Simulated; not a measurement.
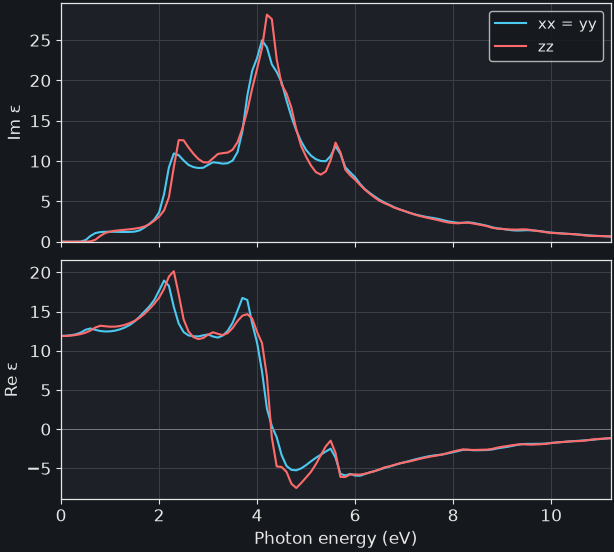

Imaginary and real parts of the dielectric function from interband transitions, 18×18×18 mesh, 0.1 eV broadening.

System: InGaP₂, space group R3m (No. 160), 4 atoms in the cell; a = 7.05 Å, b = 7.05 Å, c = 7.05 Å, α = 33.44°, β = 33.44°, γ = 33.44°.

Method: DFT PBE, scalar-relativistic, plane waves, PAW, no spin polarisation, 12×12×12 k mesh, 420 eV cutoff, Gaussian smearing of 0.01 eV.

Where does absorption set in?

Answer. The smallest direct gap is 0.53 eV; Im ε reaches a twentieth of its peak at about 1.1 eV.

Where are the main peaks of Im ε?

Answer. The most prominent peaks of Im ε (xx = yy) lie at 4.1 eV (25). For zz they lie at 4.2 eV (28) and 5.6 eV (12).

Does it absorb visible light at this level?

Answer. It absorbs visible light at this level: direct transitions start below the visible range, in the infrared (semilocal gaps are too small, so the true onset lies higher).

What does the number of distinct curves say about the crystal?

Answer. Two diagonal components agree and the third differs: the response is uniaxial.

Independent particles: no excitons or local fields. Re ε holds only the bands summed; completed, the static electronic values are 12.02 and 11.99.

Timing: the PBE single point behind this (4 atoms in its input) needed 5.7 min (wall time) on 2 threads of Intel Xeon at 2.7 GHz, with a peak memory of 4 GiB. Launch command: `dft run input.yaml --threads 2 --pin off --max-ram 7168MiB --backend cpu --events-out ev --progress --plain --runs-dir out`. The host was shared with other jobs. The program was a development build.
